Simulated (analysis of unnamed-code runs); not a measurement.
# A hopping polaron: hole on Br in BiBr₃

In BiBr₃ (C2/m) one electron was removed, and the hole traps itself on a Br atom with the lattice distorted round it. The picture follows the energy (PBEsol+U, 64 atoms) while all atoms move in a straight line from the structure with the hole on one atom to that with it on another, 5.1 Å away, keeping the lowest state found at each point.

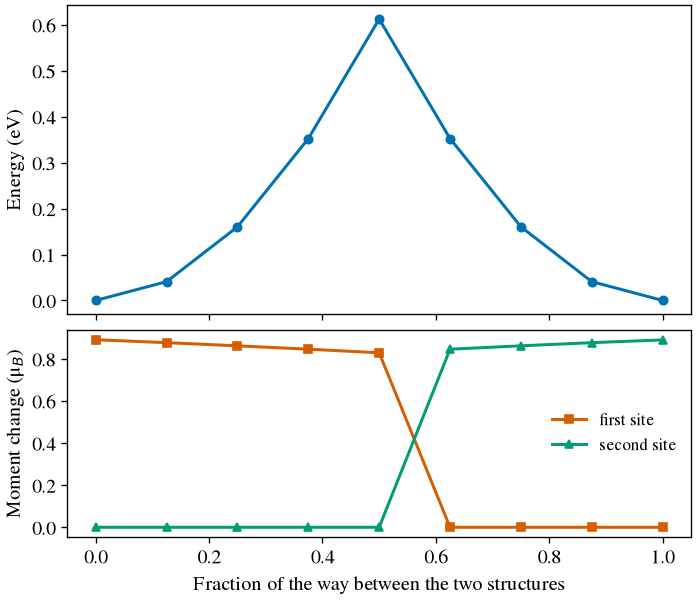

The energy rises to about 0.61 eV, where the state with the hole on the first atom crosses that with it on the second, 0.50 of the way along, and both ends are alike. At the start the hole sits on the first Br atom, whose moment differs from that in the host by 0.89 μB; at the end it sits on the second. The straight line between the structures isn't the lowest path, and only a few of its points were run, so this is a rough figure for the barrier. Both the trapping and the barrier depend on the U that was chosen. A hole shared by two neighbouring anions wasn't compared. The host's structure is taken as given; whether BiBr₃ has it at room conditions isn't tested.

Values given without a source come from calculations.

Measured cost of this study's runs, whether or not they are used above (BiBr3, 64 atoms, k-mesh 1×1×1, cutoff 420 eV), all on 8 threads of Arm Neoverse V2, shared host:

| run | level | charge | runs | wall time |
| --- | --- | --- | --- | --- |
| relaxation of atoms | PBEsol+U | 0 | 1 | 43 s |
| relaxation of atoms | PBEsol+U, spin-polarised | +1 | 2 | 3.1 min each |
| SCF, from a saved state | PBEsol+U, spin-polarised | +1 | 10 | 48 to 62 s each |
| SCF | PBEsol+U, spin-polarised | +1 | 1 | 80 s |

Each time is that of one step. Some steps read the files of earlier runs, which need not all be listed here.
